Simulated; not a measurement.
# CsBr (Pm-3m): phonons at finite temperature, part 2 of 2

Aim: the vibrations and stability of CsBr with thermal and zero-point motion included.

DFT LDA, scalar-relativistic, plane waves, PAW.

So far. Step 2 (Probe on a coarse mesh): The start is under -1.7 GPa at this level and looks like an insulator or semiconductor on this mesh. Step 5 (Tight relaxation): The residual pressure is 0.0096 GPa, small enough for phonons. The relaxed cell has a = 4.139 Å (conventional setting).

The database entry behind the starting cell differs from later determinations by our own check (0.1 to 0.3 % short, probably kX units), so it need not match the best structure at ambient conditions.

**6. Sampling the crystal at temperature**

Harmonic theory ignores how far atoms move; here frames sampled at temperature supply the forces, and the run stops at an error target or a frame limit.

input.yaml reads:

```yaml
crystal:
  lattice:
    - [4.1390196403, 0.0, 0.0]
    - [0.0, 4.1390196403, 0.0]
    - [0.0, 0.0, 4.1390196403]
  atoms:
    - { symbol: Cs, position: [0.0, 0.0, 0.0] }
    - { symbol: Br, position: [0.5, 0.5, 0.5] }
kpoints:
  mp_grid: { grid: [3, 3, 3] }
hamiltonian:
  xc: lda
scf:
  occupations: { method: fixed }
output:
  stress: true
  eigenvalues: true
phonons:
  method: fd
  dielectric: false
  supercell: [3, 3, 3]
  temperatures: { t_max: 1000, t_step: 50 }
  qpath:
    path:
      - [[0.0, 0.0, 0.0], [0.0, 0.5, 0.0], [0.5, 0.5, 0.0], [0.0, 0.0, 0.0], [0.5, 0.5, 0.5], [0.0, 0.5, 0.0]]
      - [[0.5, 0.5, 0.0], [0.5, 0.5, 0.5]]
    npoints: 10
  self_consistent:
    temperatures: [100.0, 300.0]
    max_frames: 128
    max_frequency_error: 2.0
```

Launch:

```sh
> dft run input.yaml --threads 18 --pin off --max-ram 92160MiB --backend cuda --events-out ev --progress --plain --runs-dir out --max-vram 78GiB
```

Numbers of over 12 decimals in the logs are rounded to 6 here.

What it wrote:

```text
[...]
Crystal: 54 atoms, lattice volume = 1914.504 Å³
Basis set: ecut = 420 eV, 37529 PW (Γ)
Bands: 270, of which v1, the nominal top of the filled ones, is band 216 counted from 1 (215 counted from 0)
Symmetry: 1296 space group operations
k-points: 1
[...]
SCF iter   1: F=—  HF=-221463.921764 eV  |F-HF|=—  |Δ(HF+E_count)|=         —  Δρ=4.22e-8  dr2=3.74e-11  ethr=1.00e-12  ⟨swp⟩=3.0  Hψ=665  notcnv=0
[...]
SCF iter   2: F=-221463.921764 eV  HF=-221463.921764 eV  |F-HF|=5.82e-11  |Δ(HF+E_count)|=  2.91e-11  Δρ=2.42e-8  dr2=1.06e-11  ethr=1.00e-12  ⟨swp⟩=3.0  Hψ=706  notcnv=0
SCF 1 converged in 2 iterations: F = -221463.921764 eV  dr2 = 1.06e-11
[...]
Symmetry: 8 space group operations
[...]
SCF iter   6: F=-221463.921759 eV  HF=-221463.921759 eV  |F-HF|=2.91e-11  |Δ(HF+E_count)|=  2.91e-11  Δρ=1.04e-8  dr2=3.19e-12  ethr=1.00e-12  ⟨swp⟩=6.0  Hψ=1313  notcnv=0
SCF 2 converged in 6 iterations: F = -221463.921759 eV  dr2 = 3.19e-12
[...]
SCF iter   7: F=-221463.921759 eV  HF=-221463.921759 eV  |F-HF|=5.82e-11  |Δ(HF+E_count)|=  8.73e-11  Δρ=4.23e-9  dr2=6.77e-13  ethr=1.00e-12  ⟨swp⟩=5.0  Hψ=1100  notcnv=0
SCF 3 converged in 7 iterations: F = -221463.921759 eV  dr2 = 6.77e-13
[...]
── the supercell at rest and the probe, ahead of the frames of phonons at temperature ──
[...]
SCF iter   1: F=—  HF=-221463.959402 eV  |F-HF|=—  |Δ(HF+E_count)|=         —  Δρ=3.83e-3  dr2=1.76e-1  ethr=1.77e-3  ⟨swp⟩=7.0  Hψ=941  notcnv=0  defer=49
[...]
SCF iter   5: F=—  HF=-221463.921250 eV  |F-HF|=—  |Δ(HF+E_count)|=   2.50e-6  Δρ=1.19e-5  dr2=1.96e-6  ethr=2.37e-8  ⟨swp⟩=2.0  Hψ=410  notcnv=0  defer=49
[...]
SCF 1 converged in 7 iterations: F = -221463.921764 eV  dr2 = 3.27e-9
[...]
80.28       82.87 ±  0.01       81.10 ±  0.02
            80.28       82.87 ±  0.01       81.10 ±  0.02
      q 0.0000 0.0000 0.3333, and 5 like it
            37.67       38.93 ±  0.01       37.60 ±  0.01
            37.67       38.93 ±  0.01       37.60 ±  0.01
            64.85       65.78 ±  0.02       64.84 ±  0.02
            72.20       74.37 ±  0.02       72.39 ±  0.02
            72.20       74.37 ±  0.02       72.39 ±  0.02
           107.52      109.05 ±  0.03      107.66 ±  0.05
      q 0.0000 0.3333 0.3333, and 11 like it
            41.23       42.93 ±  0.01       41.56 ±  0.01
            43.46       43.48 ±  0.01       43.38 ±  0.01
            66.09       68.22 ±  0.01       66.25 ±  0.02
            67.65       68.73 ±  0.01       67.68 ±  0.01
            88.27       90.08 ±  0.01       88.49 ±  0.03
            89.47       92.11 ±  0.01       90.42 ±  0.01
      q 0.3333 0.3333 0.3333, and 7 like it
            54.92       56.00 ±  0.01       54.89 ±  0.01
            54.92       56.00 ±  0.01       54.89 ±  0.01
            58.64       59.45 ±  0.01       58.69 ±  0.02
            84.07       86.16 ±  0.01       84.31 ±  0.02
            84.07       86.16 ±  0.01       84.31 ±  0.02
            84.37       86.60 ±  0.01       84.92 ±  0.02
  at 300 K
    the largest error of a frequency is 0.03 times what was asked for; the fitted model misses 0.8 % of the forces, every mode counted alike and far frames for less, of frames that it was not fitted to; the frames count as 13.2 of this Gaussian
    softest of the free energy's second derivatives: 37.37 ± 0.04 cm⁻¹ at q 0.6667 0.0000 0.0000; ahead of this temperature's last population 37.37
    the crystal stands in this phase at this temperature, as far as these wave vectors tell
    the ions' mean positions are those at rest
    free energy -8202.540523 ± 0.000025 eV a cell, of which vibrations -0.173050; entropy 103.795 ± 0.010 J/(mol·K) of cells
      by the supercell's own 159 modes alone, which lack the rigid motions: not to be laid beside figures on a mesh. There are none: the force constants hold no dipole–dipole term between the supercell's wave vectors
      the supercell's own free energy is the best Gaussian's, an upper bound on the crystal's: what lies beyond it on the fitted surface stands below, to be added
    pressure 0.7645 ± 0.0014 GPa; at rest 0.0948, so that the ions' motion makes +0.6697
      stress (GPa, positive in compression): xx 0.7645 ± 0.0014, yy 0.7645 ± 0.0014, zz 0.7645 ± 0.0014, yz 0.0000 ± 0.0000, xz 0.0000 ± 0.0000, xy -0.0000 ± 0.0000
[...]
beyond the Gaussian, in the hollow that it stands in and those that the ions reach from there, by exact statistics on the surface that is fitted to the frames (rings of 2 beads):
      free energy -0.003005 ± 0.000055 eV a cell
      leaving out a pair of frames, or group of many, changes the fitted energy by up to 0.03 k_B T, T the rings' temperature (one standard deviation); of these ± those of the frequencies lack the bias that few frames leave, and those of the mean squares the mean places' part of it
      pressure +0.0397 ± 0.0012 GPa; with it, by the rings' own mean, 0.8043 ± 0.0019, so that the ions' motion makes +0.7095: by the supercell's own 159 modes alone, as the Gaussian's
      mean square displacement, over the three axes, of site 0 from 0, Cs, the most changed: 0.05815 ± 0.00021 Å², of which +0.00660 beyond the Gaussian's
      softest frequency by how far the rings' centres move (above zero always: no sign of whether the crystal stands): 37.12 ± 0.10 cm⁻¹ at q 0.3333 0.0000 0.0000
    frequencies (cm⁻¹; below zero: imaginary; ±: error) of the harmonic crystal, of the Gaussian, of the free energy's second derivatives, each in its own ascending order
      q 0.0000 0.0000 0.0000
            80.28       86.68 ±  0.05       81.92 ±  0.06
            80.28       86.68 ±  0.05       81.92 ±  0.06
            80.28       86.68 ±  0.05       81.92 ±  0.06
      q 0.0000 0.0000 0.3333, and 5 like it
            37.67       40.82 ±  0.02       37.37 ±  0.04
            37.67       40.82 ±  0.02       37.37 ±  0.04
            64.85       67.33 ±  0.03       64.86 ±  0.03
            72.20       77.67 ±  0.03       72.47 ±  0.04
            72.20       77.67 ±  0.03       72.47 ±  0.04
           107.52      111.51 ±  0.04      107.83 ±  0.15
      q 0.0000 0.3333 0.3333, and 11 like it
            41.23       43.57 ±  0.02       41.86 ±  0.02
            43.46       45.44 ±  0.02       43.30 ±  0.02
            66.09       70.34 ±  0.01       66.26 ±  0.06
            67.65       71.42 ±  0.03       67.62 ±  0.02
            88.27       92.92 ±  0.03       88.72 ±  0.04
            89.47       96.14 ±  0.02       91.61 ±  0.03
      q 0.3333 0.3333 0.3333, and 7 like it
            54.92       57.73 ±  0.02       54.82 ±  0.02
            54.92       57.73 ±  0.02       54.82 ±  0.02
            58.64       60.76 ±  0.03       58.80 ±  0.05
            84.07       89.38 ±  0.03       84.50 ±  0.05
            84.07       89.38 ±  0.03       84.50 ±  0.05
            84.37       90.07 ±  0.04       85.57 ±  0.05
```

Wall time 40 s (1 × NVIDIA GB200 with 18 threads of Arm Neoverse V2, shared host); peak memory 2.2 GiB; 7.9 min of CPU time.

Numbers from this step:

- point group: m-3m
- frames solved: 24
- pressure of the lattice at rest: 0.09485 GPa

100 K; each column in its own order of rank; one wavevector of each set of like ones; translations left out; no LO-TO term. Modes at 100K, by row:

```tsv
q1	q2	q3	rank	harmonic (cm⁻¹)	gaussian (cm⁻¹)	gaussian error (cm⁻¹)	hessian (cm⁻¹)	hessian error (cm⁻¹)	path integral (cm⁻¹)	path integral error (cm⁻¹)
0	0	0	1	80.3	82.9	0	81.1	0	81	0.1
0	0	0	2	80.3	82.9	0	81.1	0	81	0.1
0	0	0	3	80.3	82.9	0	81.1	0	81	0.1
0	0	0.3333	1	37.7	38.9	0	37.6	0	37.6	0.1
0	0	0.3333	2	37.7	38.9	0	37.6	0	37.6	0.1
0	0	0.3333	3	64.9	65.8	0	64.8	0	64.9	0.1
0	0	0.3333	4	72.2	74.4	0	72.4	0	72.5	0.2
0	0	0.3333	5	72.2	74.4	0	72.4	0	72.5	0.2
0	0	0.3333	6	107.5	109	0	107.7	0.1	107.6	0.1
0	0.3333	0.3333	1	41.2	42.9	0	41.6	0	41.6	0.1
0	0.3333	0.3333	2	43.5	43.5	0	43.4	0	43.4	0
0	0.3333	0.3333	3	66.1	68.2	0	66.3	0	66.3	0.1
0	0.3333	0.3333	4	67.6	68.7	0	67.7	0	67.7	0.1
0	0.3333	0.3333	5	88.3	90.1	0	88.5	0	88.5	0.1
0	0.3333	0.3333	6	89.5	92.1	0	90.4	0	90.4	0.1
0.3333	0.3333	0.3333	1	54.9	56	0	54.9	0	54.9	0
0.3333	0.3333	0.3333	2	54.9	56	0	54.9	0	54.9	0
0.3333	0.3333	0.3333	3	58.6	59.5	0	58.7	0	58.7	0
0.3333	0.3333	0.3333	4	84.1	86.2	0	84.3	0	84.3	0.1
0.3333	0.3333	0.3333	5	84.1	86.2	0	84.3	0	84.3	0.1
0.3333	0.3333	0.3333	6	84.4	86.6	0	84.9	0	84.9	0.1
```

300 K; each column in its own order of rank; one wavevector of each set of like ones; translations left out; no LO-TO term. Modes at 300K, by row:

```tsv
q1	q2	q3	rank	harmonic (cm⁻¹)	gaussian (cm⁻¹)	gaussian error (cm⁻¹)	hessian (cm⁻¹)	hessian error (cm⁻¹)	path integral (cm⁻¹)	path integral error (cm⁻¹)
0	0	0	1	80.3	86.7	0	81.9	0.1	81.8	0.4
0	0	0	2	80.3	86.7	0	81.9	0.1	81.8	0.4
0	0	0	3	80.3	86.7	0	81.9	0.1	81.8	0.4
0	0	0.3333	1	37.7	40.8	0	37.4	0	37.1	0.1
0	0	0.3333	2	37.7	40.8	0	37.4	0	37.1	0.1
0	0	0.3333	3	64.9	67.3	0	64.9	0	64.7	0.1
0	0	0.3333	4	72.2	77.7	0	72.5	0	72.1	0.1
0	0	0.3333	5	72.2	77.7	0	72.5	0	72.1	0.1
0	0	0.3333	6	107.5	111.5	0	107.8	0.2	107.7	0.2
0	0.3333	0.3333	1	41.2	43.6	0	41.9	0	41.8	0.1
0	0.3333	0.3333	2	43.5	45.4	0	43.3	0	43.2	0
0	0.3333	0.3333	3	66.1	70.3	0	66.3	0.1	65.9	0.1
0	0.3333	0.3333	4	67.6	71.4	0	67.6	0	67.4	0.1
0	0.3333	0.3333	5	88.3	92.9	0	88.7	0	88.6	0.1
0	0.3333	0.3333	6	89.5	96.1	0	91.6	0	91.4	0.1
0.3333	0.3333	0.3333	1	54.9	57.7	0	54.8	0	54.6	0.1
0.3333	0.3333	0.3333	2	54.9	57.7	0	54.8	0	54.6	0.1
0.3333	0.3333	0.3333	3	58.6	60.8	0	58.8	0.1	58.7	0.1
0.3333	0.3333	0.3333	4	84.1	89.4	0	84.5	0.1	84.2	0.1
0.3333	0.3333	0.3333	5	84.1	89.4	0	84.5	0.1	84.2	0.1
0.3333	0.3333	0.3333	6	84.4	90.1	0	85.6	0	85.4	0.2
```

By temperature, by row:

```tsv
T (K)	verdict	pressure (GPa)	error (GPa)	vibrational free energy (eV/cell)	entropy (J/mol-cell/K)	free energy beyond the Gaussian (eV/cell)	mean-square displacement of the first Cs, sum over three axes, rings (Å²)	rings doubtful
100	stable	0.3489	7.50e-4	-9.61e-4	53.53	-3.65e-4	0.02018	false
300	stable	0.7645	0.0014	-0.1731	103.8	-0.00301	0.05815	false
```

Table of lowest frequency on the supercell's wavevectors (translations apart) by temperature:

```tsv
temperature (K)	harmonic (cm⁻¹)	gaussian (cm⁻¹)	hessian (cm⁻¹)	path integral (cm⁻¹)
100.0	37.7	38.9	37.6	37.6
300.0	37.7	40.8	37.4	37.1
```

Free-energy Hessian at 300 K, interpolated by phonopy, no LO-TO term. Phonon branches along the path, in cm⁻¹:

```tsv
point	branch 1	branch 2	branch 3	branch 4	branch 5	branch 6
Γ	0	0	0	82	82	82
X	46	46	67	67	87	106
M	43	52	52	62	91	91
Γ	0	0	0	82	82	82
R	64	64	64	86	86	86
X	46	46	67	67	87	106
jump to M	43	52	52	62	91	91
R	64	64	64	86	86	86
```

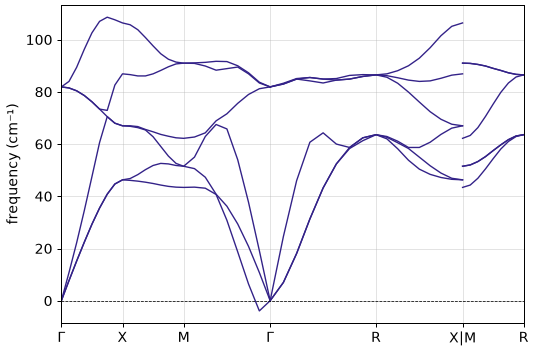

Phonon branches along the path.

The highest branch reaches 109 cm⁻¹ on this path, between Γ and X. The lowest value on the path is -3.9 cm⁻¹ between M and Γ (imaginary, drawn negative).

**7. Outcome**

| Quantity | Value |
| --- | --- |
| 100 K | stable; softest mode 37.6 cm⁻¹ (harmonic 37.7); pressure 0.349 GPa |
| 300 K | stable; softest mode 37.4 cm⁻¹ (harmonic 37.7); pressure 0.764 GPa |

**Reading.** At fixed cell CsBr is judged stable at 100 K and stable at 300 K. The crystal is harmonically stable on these wavevectors; at fixed cell its lowest frequency is 37.7 cm⁻¹ in the harmonic picture and 37.4 cm⁻¹ from the free energy at 300 K. The free-energy curvature lies below the Gaussian's frequency because the cubic (bubble) term lowers it; of these two only the curvature can turn negative. Between the supercell's wavevectors the interpolated curvature still turns negative (4i cm⁻¹), which interpolation from a small supercell can cause. At 300 K the largest relative shift among harmonically stable modes above 20 cm⁻¹ that exceeds three times its error is at q = (0, 0.3333, 0.3333): 89.5 cm⁻¹ becomes 91.6 cm⁻¹, matching modes by rank. The pressure column includes 0.095 GPa of the lattice at rest on the supercell's coarser k-mesh; in the Gaussian the ions' motion adds +0.67 GPa at 300 K, from the supercell's own modes alone. The cell is held fixed, the 54-atom supercell samples only its own wavevectors, and LO–TO splitting and linewidths are not included; the verdicts are statistical. The PAW files were made for PBE and are used here under another functional, for which the program regenerates the frozen cores. The cell of these runs is 10 % smaller in volume than the database cell; frequencies and all that rests on them shift with it.

[Logs are printed without paths, hosts, clocks, repeated set-up lines and the standing remarks that a program may print on its own settings, such as how far it seeks lower states.]

[Hosts, paths, dates, database ids (printed as entryN), source tags and the programs' standing remarks are cut or masked in the printed files.]

[A step with changed settings may run another functional than the one named; its input shows which.]
